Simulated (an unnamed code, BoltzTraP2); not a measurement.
## RbO: deformation potentials from strained cells

What does a small strain do to the gap and valleys of RbO? The cell was relaxed beforehand at this level; its volume lies 9.3 % under that of the starting entry.

Calculated with the unnamed code; DFT LDA, scalar-relativistic, plane waves, PAW.

The database entry behind the starting cell has ideal inner coordinates that were not refined, so it need not match the best structure at ambient conditions.

### Step 1. The structure

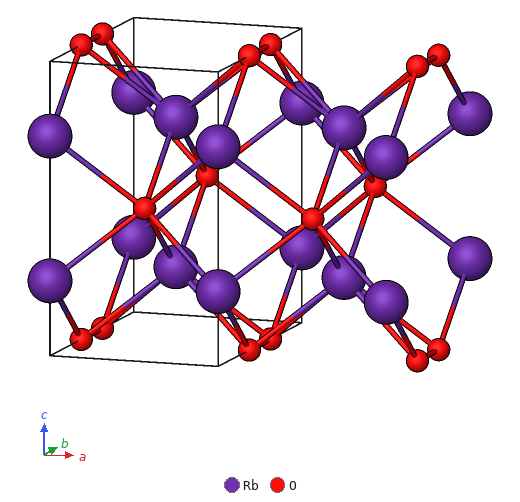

Start, viewed slightly off an axis; rubidium purple, oxygen red. 2×1×1 cells are drawn. This picture shows the conventional cell, with its axes. Some periodic images of atoms are drawn too.

### Step 2. Tighter thresholds

The runs that follow take small differences, which need a base closer to rest than an ordinary relaxation gives.

File input.yaml:

```yaml
crystal:
  lattice:
    - [-2.0320747967, 2.9026335432, 3.4173953052]
    - [2.0320747967, -2.9026335432, 3.4173953052]
    - [2.0320747967, 2.9026335432, -3.4173953052]
  atoms:
    - { symbol: Rb, position: [0.7459342936, 0.7459342936, 0.0] }
    - { symbol: Rb, position: [0.2540657064, 0.2540657064, 0.0] }
    - { symbol: O, position: [0.6266477883, 0.0, 0.6266477883] }
    - { symbol: O, position: [0.3733522117, 0.0, 0.3733522117] }
kpoints:
  mp_grid: { grid: [8, 8, 8] }
hamiltonian:
  xc: lda
scf:
  occupations: { method: fixed }
output:
  forces: true
  stress: true
  eigenvalues: true
relax:
  adjacent_minimum: "off"
  f_tol: 0.001
  max_steps: 60
  cell: { stress_tol: 0.01 }
```

On the command line:

```console
> dft run input.yaml --threads 2 --pin off --max-ram 5120MiB --backend cpu --events-out ev --progress --plain --runs-dir out
```

Numbers of over 12 decimals in the logs are rounded to 6 here.

Output:

```text
Engine: dft, aarch64-unknown-linux-gnu
Pseudopotentials: kind: paw
Pseudopotential: Rb, paw, valence charge 9, recommended cutoff 420 eV (normal), Rb.paw
Pseudopotential: O, paw, valence charge 6, recommended cutoff 420 eV (normal), O.paw
Functional definition: SPW92
  exchange = slater_x
  correlation = pw_c
Crystal: 4 atoms, lattice volume = 80.628 Å³
Basis set: ecut = 420 eV, 1585 PW (Γ)
[...]
cell:  # Å, volume = 80.6256 Å³
    - [-2.030931, 2.905424, 3.415923]
    - [2.030931, -2.905424, 3.415923]
    - [2.030931, 2.905424, -3.415923]
  atoms:
    - { symbol: Rb, position: [0.746063, 0.746063, 0] }
    - { symbol: Rb, position: [0.253937, 0.253937, 0] }
    - { symbol: O, position: [0.626532, 0, 0.626532] }
    - { symbol: O, position: [0.373468, 0, 0.373468] }
[key lines of the parts left out:]
SCF converged after 7 iterations
Free energy (F): -7451.355852 eV
Fermi energy:    6.457637 eV
P = ⅓ Tr σ = 0.0007 GPa (0.007 kbar)
```

Elapsed: 42 s, on 2 threads of Arm Neoverse V2, shared host; peak memory 0.41 GiB; 82 s of CPU time.

Little changed from the start: no atom moved by 0.005 Å and no cell edge by 0.1 %.

Numbers from this step:

| Item | Value |
| --- | --- |
| free energy | -7451.3559 eV |
| pressure | 7.46e-4 GPa |
| energy per atom | -1862.8390 eV |
| volume per atom | 20.16 Å³ |
| VBM k | 0, 0, 0 |
| CBM k | 0.125, -0.125, 0.125 |
| gap on the ground-state mesh | 1.761 eV |
| direct gap on the ground-state mesh | 1.896 eV |

### Step 3. Effective masses

Central differences along 13 directions give the curvature at each extremum. Two step lengths are used, which the caption names.

File input.yaml:

```yaml
crystal:
  lattice:
    - [-2.0309312972, 2.9054242089, 3.4159227646]
    - [2.0309312972, -2.9054242089, 3.4159227646]
    - [2.0309312972, 2.9054242089, -3.4159227646]
  atoms:
    - { symbol: Rb, position: [0.746062808, 0.746062808, 0.0] }
    - { symbol: Rb, position: [0.253937192, 0.253937192, 0.0] }
    - { symbol: O, position: [0.6265324784, 0.0, 0.6265324784] }
    - { symbol: O, position: [0.3734675216, 0.0, 0.3734675216] }
kpoints:
  mp_grid: { grid: [8, 8, 8] }
hamiltonian:
  xc: lda
scf:
  occupations: { method: gaussian, width: 0.01 }
  n_extra_bands: 10
output:
  eigenvalues: true
  eigenstates:
    kpoints:
      - [0.122677508, -0.122677508, 0.122677508]
      - [0.120091646, -0.120091646, 0.12526337]
      - [0.126376809, -0.126376809, 0.126376809]
      - [0.127026796, -0.11832822, 0.11832822]
      - [0.123464828, -0.123464828, 0.127121789]
      - [0.118233226, -0.118233226, 0.121890187]
      - [0.123924438, -0.117773616, 0.121430577]
      - [0.117773616, -0.123924438, 0.127581399]
      [... 204 more points cut here ...]
checkpoint:
  read: start.run
  write: ck
  compress: false
  write_wavefunctions: false
  write_every: 100000
```

Output:

```text
[...]
Crystal: 4 atoms, lattice volume = 80.626 Å³
Basis set: ecut = 420 eV, 1585 PW (Γ)
Bands: 25, of which v1, the nominal top of the filled ones, is band 15 counted from 1 (14 counted from 0)
Symmetry: 8 space group operations
[...]
k-points: 95 of 512
[...]
--- Band table (eV; the first three rows and the last of 95) ---
  k-point 0: bands = [... 11 lower, 2.2411, 2.2691, 5.7121, 6.4576, 8.3534, 9.5614, 10.6209, 12.0523, ... 6 higher]
  k-point 1: bands = [... 11 lower, 2.2648, 2.3591, 5.7051, 6.3684, 8.5367, 9.9187, 10.8741, 12.2488, ... 6 higher]
  k-point 2: bands = [... 11 lower, 2.3276, 2.5459, 5.6890, 6.1195, 9.0007, 10.4832, 11.5669, 11.9084, ... 6 higher]
  k-point 94: bands = [... 11 lower, 1.9606, 2.6584, 5.9184, 6.0925, 8.9824, 10.5020, 11.1061, 11.5023, ... 6 higher]
[key lines of the parts left out:]
SCF converged after 3 iterations
Free energy (F): -7451.355852 eV
Fermi energy:    7.338256 eV
```

The job ended after 10 s (2 threads; peak memory 0.43 GiB).

This step gave:

```
gap                             : 1.761 eV
least direct gap at the extrema : 1.896 eV
```

Principal masses from central differences at 0.008 and 0.03 1/Å; none where several bands meet, where no mass tensor could be fitted or where the gap at the point is too small for a parabola. Band extrema:

```tsv
band	point	k1	k2	k3	valleys in the zone	degeneracy	E - E_VBM (eV)	direct gap there (eV)	m1 (m_e)	m2 (m_e)	m3 (m_e)	DOS mass of one valley (m_e)	conductivity mass (m_e)	non-parabolicity (1/eV)
conduction	Γ-Y_0 0.28	0.1227	-0.1227	0.1227	2	1	1.761	1.914	0.549	0.555	0.886	0.646	0.631	-
conduction	X	-0.5	-0.5	-0.5	1	1	2.525	2.89	0.81	0.99	2.58	1.27	1.14	-
valence	Γ	0	0	0	1	1	0	1.896	1.57	1.97	3.03	2.11	2.04	-
valence	X	-0.5	-0.5	-0.5	1	1	-0.3651	2.89	3.7	3.88	12.4	5.62	4.93	-
```

The refined gap is 1.761 eV, within a few meV of the value on the ground-state mesh.

### Step 4. Strained cell: uniform, +0.5 %

Uniform scaling of the cell gives the volume potentials and the stiffness against it.

The cell differs from the one that the last finished run ended in (a 4.923 → 4.947 Å, b 4.923 → 4.947 Å, c 4.923 → 4.947 Å).

File input.yaml:

```yaml
crystal:
  lattice:
    - [-2.0410859537, 2.9199513299, 3.4330023784]
    - [2.0410859537, -2.9199513299, 3.4330023784]
    - [2.0410859537, 2.9199513299, -3.4330023784]
  atoms:
    - { symbol: Rb, position: [0.746062808, 0.746062808, 0.0] }
    - { symbol: Rb, position: [0.253937192, 0.253937192, 0.0] }
    - { symbol: O, position: [0.6265324784, 0.0, 0.6265324784] }
    - { symbol: O, position: [0.3734675216, 0.0, 0.3734675216] }
kpoints:
  mp_grid: { grid: [6, 6, 6] }
hamiltonian:
  xc: lda
scf:
  occupations: { method: gaussian, width: 0.01 }
  n_extra_bands: 7
output:
  forces: true
  stress: true
  eigenvalues: true
  eigenstates:
    kpoints: [[-0.122677508, 0.122677508, -0.122677508], [0.0, 0.0, 0.0]]
  write_potential: true
  volumetric_format: npy
relax:
  adjacent_minimum: "off"
  f_tol: 0.002
  max_steps: 30
```

Output:

```text
[...]
--- Relaxed structure (4 steps of the walk, 3 accepted, 0 SCFs on fresh bases) ---
  F+E_penalty+E_count = -7451.35383152 eV   max|allowed force component| = 6.746e-4 eV/Å
  atoms:
    - { symbol: Rb, position: [0.745169, 0.745169, 0] }
    - { symbol: Rb, position: [0.254831, 0.254831, 0] }
    - { symbol: O, position: [0.626055, 0, 0.626055] }
    - { symbol: O, position: [0.373945, 0, 0.373945] }
[key lines of the parts left out:]
SCF converged after 5 iterations
Free energy (F): -7451.353832 eV
Fermi energy:    7.198312 eV
P = ⅓ Tr σ = -0.5425 GPa (-5.425 kbar)
```

Elapsed: 8.1 s, on 2 threads; peak memory 0.36 GiB.

Relaxation path:

```tsv
step	energy less that of the first step (eV)	largest force component (eV/Å)
1	0.0000	0.1291
2	0.0005	0.0653
3	-0.0005	0.0258
4	-0.0006	0.0007
```

Relaxation step 2 was tried and not accepted.

The run keeps the 8 symmetry operations that it works with, so distortions that break them were not tested.

The relaxed structure:

```cif
data_structure
_symmetry_space_group_name_H-M 'P 1'
_symmetry_Int_Tables_number 1
_cell_length_a 4.9475
_cell_length_b 4.9475
_cell_length_c 4.9475
_cell_angle_alpha 131.270
_cell_angle_beta 107.659
_cell_angle_gamma 92.123
_cell_volume 81.84
loop_
_atom_site_label
_atom_site_type_symbol
_atom_site_fract_x
_atom_site_fract_y
_atom_site_fract_z
_atom_site_occupancy
Rb1 Rb 0.74517 0.74517 0.00000 1
Rb2 Rb 0.25483 0.25483 0.00000 1
O3 O 0.62605 0.00000 0.62605 1
O4 O 0.37395 0.00000 0.37395 1
```

From the run's Fermi level; bands 1 to 15 are filled. Levels at the listed points:

```tsv
k1	k2	k3	band 13 (eV)	band 14 (eV)	band 15 (eV)	band 16 (eV)	band 17 (eV)	band 18 (eV)
-0.1227	0.1227	-0.1227	-5.009	-1.526	-1.032	0.8462	2.883	3.689
0	0	0	-5.044	-1.6	-0.8854	0.9727	2.215	3.281
```

The pressure is -0.54 GPa.

From the first step to the last the energy fell by 0.001 eV, and the largest move was 0.006 Å (Rb2 and 1 other atom alike).

### Step 5. Strained cell: uniform, -0.5 %

The same strain reversed: the difference of the two runs gives the linear term.

The cell differs from the one that the last finished run ended in (a 4.947 → 4.898 Å, b 4.947 → 4.898 Å, c 4.947 → 4.898 Å).

Changes to input.yaml since step 4:

```diff
@@ -2,5 +2,5 @@
   lattice:
-    - [-2.0410859537, 2.9199513299, 3.4330023784]
-    - [2.0410859537, -2.9199513299, 3.4330023784]
-    - [2.0410859537, 2.9199513299, -3.4330023784]
+    - [-2.0207766408, 2.8908970879, 3.3988431508]
+    - [2.0207766408, -2.8908970879, 3.3988431508]
+    - [2.0207766408, 2.8908970879, -3.3988431508]
   atoms:
```

Output:

```text
[...]
Crystal: 4 atoms, lattice volume = 79.422 Å³
Basis set: ecut = 420 eV, 1561 PW (Γ)
Bands: 22, of which v1, the nominal top of the filled ones, is band 15 counted from 1 (14 counted from 0)
Symmetry: 8 space group operations
[...]
k-points: 46 of 216
[...]
--- Relaxed structure (4 steps of the walk, 3 accepted, 0 SCFs on fresh bases) ---
  F+E_penalty+E_count = -7451.35365846 eV   max|allowed force component| = 3.282e-4 eV/Å
  atoms:
    - { symbol: Rb, position: [0.746901, 0.746901, 0] }
    - { symbol: Rb, position: [0.253099, 0.253099, 0] }
    - { symbol: O, position: [0.627008, 0, 0.627008] }
    - { symbol: O, position: [0.372992, 0, 0.372992] }
[key lines of the parts left out:]
SCF converged after 5 iterations
Free energy (F): -7451.353658 eV
Fermi energy:    7.522610 eV
P = ⅓ Tr σ = 0.5938 GPa (5.938 kbar)
```

It took 8 s on 2 threads; peak memory 0.36 GiB; 16 s of CPU time.

Step by step:

```tsv
step	energy less that of the first step (eV)	largest force component (eV/Å)
1	0.0000	0.1347
2	0.0003	0.0627
3	-0.0005	0.0216
4	-0.0006	0.0003
```

Relaxation step 2 was tried and not accepted.

The run keeps the 8 symmetry operations that it works with, so distortions that break them were not tested.

Final coordinates:

```
Rb O
1.0
    -2.02078    2.89090    3.39884
     2.02078   -2.89090    3.39884
     2.02078    2.89090   -3.39884
Rb O
2 2
Direct
  0.74690 0.74690 0.00000
  0.25310 0.25310 0.00000
  0.62701 0.00000 0.62701
  0.37299 0.00000 0.37299
```

From the run's Fermi level; bands 1 to 15 are filled. Levels at the listed points:

```tsv
k1	k2	k3	band 13 (eV)	band 14 (eV)	band 15 (eV)	band 16 (eV)	band 17 (eV)	band 18 (eV)
-0.1227	0.1227	-0.1227	-5.095	-1.614	-1.076	0.8743	2.885	3.68
0	0	0	-5.136	-1.694	-0.9157	1.017	2.191	3.243
```

The pressure is 0.59 GPa.

From the first step to the last the energy fell by 0.001 eV, and the largest move was 0.006 Å (Rb1 and 1 other atom alike).

### Step 6. Strained cell: along x, +0.5 %

A stretch along x gives the potentials and stresses for that axis.

Changes to input.yaml since step 5:

```diff
@@ -2,5 +2,5 @@
   lattice:
-    - [-2.0207766408, 2.8908970879, 3.3988431508]
-    - [2.0207766408, -2.8908970879, 3.3988431508]
-    - [2.0207766408, 2.8908970879, -3.3988431508]
+    - [-2.0410859537, 2.9054242089, 3.4159227646]
+    - [2.0410859537, -2.9054242089, 3.4159227646]
+    - [2.0410859537, 2.9054242089, -3.4159227646]
   atoms:
```

Output:

```text
[...]
Crystal: 4 atoms, lattice volume = 81.029 Å³
Basis set: ecut = 420 eV, 1585 PW (Γ)
Bands: 22, of which v1, the nominal top of the filled ones, is band 15 counted from 1 (14 counted from 0)
Symmetry: 8 space group operations
[...]
k-points: 46 of 216
[...]
--- Relaxed structure (5 steps of the walk, 3 accepted, 0 SCFs on fresh bases) ---
  F+E_penalty+E_count = -7451.35555488 eV   max|allowed force component| = 3.541e-5 eV/Å
  atoms:
    - { symbol: Rb, position: [0.745453, 0.745453, 0.0] }
    - { symbol: Rb, position: [0.254547, 0.254547, 0.0] }
    - { symbol: O, position: [0.626554, 0.0, 0.626554] }
    - { symbol: O, position: [0.373446, 0.0, 0.373446] }
[key lines of the parts left out:]
SCF converged after 4 iterations
Free energy (F): -7451.355555 eV
Fermi energy:    7.306941 eV
P = ⅓ Tr σ = -0.1601 GPa (-1.601 kbar)
```

It took 9.8 s on 2 threads; peak memory 0.36 GiB.

No atom moved by 0.005 Å in the relaxation.

From the run's Fermi level; bands 1 to 15 are filled. Levels at the listed points:

```tsv
k1	k2	k3	band 13 (eV)	band 14 (eV)	band 15 (eV)	band 16 (eV)	band 17 (eV)	band 18 (eV)
-0.1227	0.1227	-0.1227	-5.043	-1.565	-1.046	0.8541	2.884	3.692
0	0	0	-5.081	-1.642	-0.8947	0.9845	2.21	3.271
```

### Step 7. Strained cell: along x, -0.5 %

The opposite sign, so that central differences cancel the even orders.

The cell differs from the one that the last finished run ended in (α 131.1 → 131.5°; other edges change by under 0.2 %).

Changes to input.yaml since step 6:

```diff
@@ -2,5 +2,5 @@
   lattice:
-    - [-2.0410859537, 2.9054242089, 3.4159227646]
-    - [2.0410859537, -2.9054242089, 3.4159227646]
-    - [2.0410859537, 2.9054242089, -3.4159227646]
+    - [-2.0207766408, 2.9054242089, 3.4159227646]
+    - [2.0207766408, -2.9054242089, 3.4159227646]
+    - [2.0207766408, 2.9054242089, -3.4159227646]
   atoms:
```

Output:

```text
[...]
Crystal: 4 atoms, lattice volume = 80.222 Å³
Basis set: ecut = 420 eV, 1585 PW (Γ)
Bands: 22, of which v1, the nominal top of the filled ones, is band 15 counted from 1 (14 counted from 0)
Symmetry: 8 space group operations
[...]
k-points: 46 of 216
[...]
--- Relaxed structure (5 steps of the walk, 3 accepted, 0 SCFs on fresh bases) ---
  F+E_penalty+E_count = -7451.35558850 eV   max|allowed force component| = 6.103e-5 eV/Å
  atoms:
    - { symbol: Rb, position: [0.746685, 0.746685, 0] }
    - { symbol: Rb, position: [0.253315, 0.253315, 0] }
    - { symbol: O, position: [0.626511, 0, 0.626511] }
    - { symbol: O, position: [0.373489, 0, 0.373489] }
[key lines of the parts left out:]
SCF converged after 4 iterations
Free energy (F): -7451.355588 eV
Fermi energy:    7.410332 eV
P = ⅓ Tr σ = 0.1656 GPa (1.656 kbar)
```

Elapsed: 9.8 s, on 2 threads; peak memory 0.36 GiB.

Hardly anything moved in the relaxation; the energy changed by under 0.2 meV an atom.

From the run's Fermi level; bands 1 to 15 are filled. Levels at the listed points:

```tsv
k1	k2	k3	band 13 (eV)	band 14 (eV)	band 15 (eV)	band 16 (eV)	band 17 (eV)	band 18 (eV)
-0.1227	0.1227	-0.1227	-5.059	-1.573	-1.062	0.8669	2.887	3.676
0	0	0	-5.097	-1.65	-0.9067	1.006	2.196	3.254
```

### Step 8. Strained cell: along y, +0.5 %

A stretch along y gives the potentials and stresses for that axis.

The cell differs from the one that the last finished run ended in (a 4.919 → 4.931 Å, b 4.919 → 4.931 Å, c 4.919 → 4.931 Å, β 107.6 → 107.4°, γ 92.0 → 92.3°).

Changes to input.yaml since step 7:

```diff
@@ -2,5 +2,5 @@
   lattice:
-    - [-2.0207766408, 2.9054242089, 3.4159227646]
-    - [2.0207766408, -2.9054242089, 3.4159227646]
-    - [2.0207766408, 2.9054242089, -3.4159227646]
+    - [-2.0309312972, 2.9199513299, 3.4159227646]
+    - [2.0309312972, -2.9199513299, 3.4159227646]
+    - [2.0309312972, 2.9199513299, -3.4159227646]
   atoms:
```

Output:

```text
[...]
Crystal: 4 atoms, lattice volume = 81.029 Å³
Basis set: ecut = 420 eV, 1593 PW (Γ)
Bands: 22, of which v1, the nominal top of the filled ones, is band 15 counted from 1 (14 counted from 0)
Symmetry: 8 space group operations
[...]
k-points: 46 of 216
[...]
--- Relaxed structure (4 steps of the walk, 4 accepted, 0 SCFs on fresh bases) ---
  F+E_penalty+E_count = -7451.35551040 eV   max|allowed force component| = 2.895e-4 eV/Å
  atoms:
    - { symbol: Rb, position: [0.746317, 0.746317, 0] }
    - { symbol: Rb, position: [0.253683, 0.253683, 0] }
    - { symbol: O, position: [0.625977, 0, 0.625977] }
    - { symbol: O, position: [0.374023, 0, 0.374023] }
[key lines of the parts left out:]
SCF converged after 4 iterations
Free energy (F): -7451.355510 eV
Fermi energy:    7.301375 eV
P = ⅓ Tr σ = -0.2024 GPa (-2.024 kbar)
```

Wall time 8.3 s (2 threads); peak memory 0.36 GiB.

From the run's Fermi level; bands 1 to 15 are filled. Levels at the listed points:

```tsv
k1	k2	k3	band 13 (eV)	band 14 (eV)	band 15 (eV)	band 16 (eV)	band 17 (eV)	band 18 (eV)
-0.1227	0.1227	-0.1227	-5.032	-1.55	-1.047	0.8557	2.889	3.667
0	0	0	-5.069	-1.626	-0.896	0.9906	2.192	3.272
```

### Step 9. Strained cell: along y, -0.5 %

The opposite sign, so that central differences cancel the even orders.

The cell differs from the one that the last finished run ended in (a 4.931 → 4.914 Å, b 4.931 → 4.914 Å, c 4.931 → 4.914 Å, β 107.4 → 107.9°, γ 92.3 → 91.9°).

Changes to input.yaml since step 8:

```diff
@@ -2,5 +2,5 @@
   lattice:
-    - [-2.0309312972, 2.9199513299, 3.4159227646]
-    - [2.0309312972, -2.9199513299, 3.4159227646]
-    - [2.0309312972, 2.9199513299, -3.4159227646]
+    - [-2.0309312972, 2.8908970879, 3.4159227646]
+    - [2.0309312972, -2.8908970879, 3.4159227646]
+    - [2.0309312972, 2.8908970879, -3.4159227646]
   atoms:
```

Output:

```text
[...]
Crystal: 4 atoms, lattice volume = 80.222 Å³
Basis set: ecut = 420 eV, 1585 PW (Γ)
Bands: 22, of which v1, the nominal top of the filled ones, is band 15 counted from 1 (14 counted from 0)
Symmetry: 8 space group operations
[...]
k-points: 46 of 216
[...]
--- Relaxed structure (5 steps of the walk, 5 accepted, 0 SCFs on fresh bases) ---
  F+E_penalty+E_count = -7451.35545475 eV   max|allowed force component| = 2.371e-5 eV/Å
  atoms:
    - { symbol: Rb, position: [0.745789, 0.745789, 0] }
    - { symbol: Rb, position: [0.254211, 0.254211, 0] }
    - { symbol: O, position: [0.627092, 0, 0.627092] }
    - { symbol: O, position: [0.372908, 0, 0.372908] }
[key lines of the parts left out:]
SCF converged after 4 iterations
Free energy (F): -7451.355455 eV
Fermi energy:    7.415893 eV
P = ⅓ Tr σ = 0.2130 GPa (2.130 kbar)
```

Run time: 9.9 s. Hardware: 2 threads; peak memory 0.36 GiB; 19 s of CPU time.

From the run's Fermi level; bands 1 to 15 are filled. Levels at the listed points:

```tsv
k1	k2	k3	band 13 (eV)	band 14 (eV)	band 15 (eV)	band 16 (eV)	band 17 (eV)	band 18 (eV)
-0.1227	0.1227	-0.1227	-5.07	-1.589	-1.061	0.8655	2.88	3.703
0	0	0	-5.11	-1.667	-0.9054	0.9996	2.214	3.254
```

[end of part 1 of 2]

[Launcher and loader lines and one remark on files are left out of these logs.]

[Logs are printed without paths, hosts, clocks, repeated set-up lines and the standing remarks that a program may print on its own settings, such as how far it seeks lower states.]

[Hosts, paths, dates, database ids (printed as entryN), source tags and the programs' standing remarks are cut or masked in the printed files.]
